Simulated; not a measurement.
# Relaxation around Ge on the Si site in Si₃N₄

Ge on the Si site in Si₃N₄, a crystal with space group P6₃/m: neutral, in a supercell of 126 atoms. The atoms were relaxed with PBEsol.

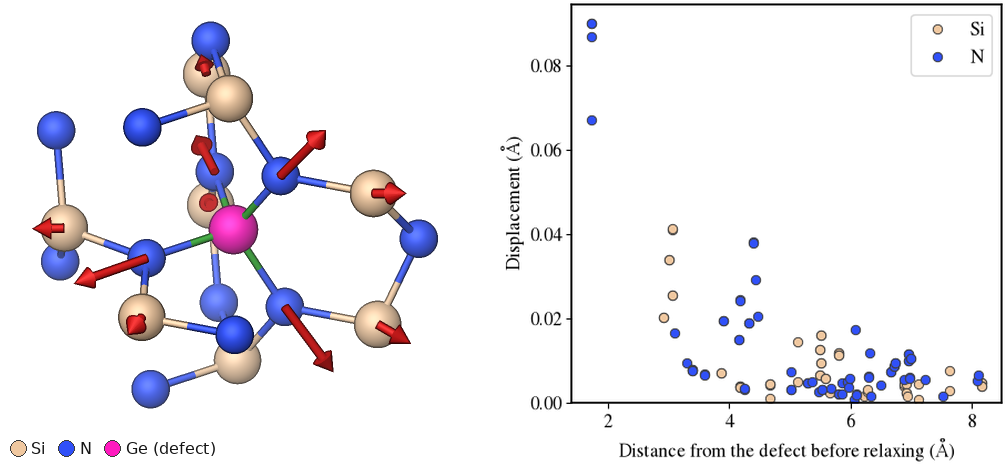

Left: the surroundings of the defect before relaxing, with arrows 17 times as long as the displacements. Right: how far each other atom moves.

The nearest neighbours of the Ge atom are four N. Their distance from it grows from 1.74 to 1.82 Å on average. The largest displacement of another atom is 0.09 Å; beyond 4.4 Å, half the shortest distance between a defect and its periodic image, no atom moves by more than 0.04 Å.

Run time: 89 s on 8 threads of Arm Neoverse V2, shared host (relaxation of atoms, PBEsol, Si53GeN72, 126 atoms, k-mesh 1×1×1, cutoff 420 eV).
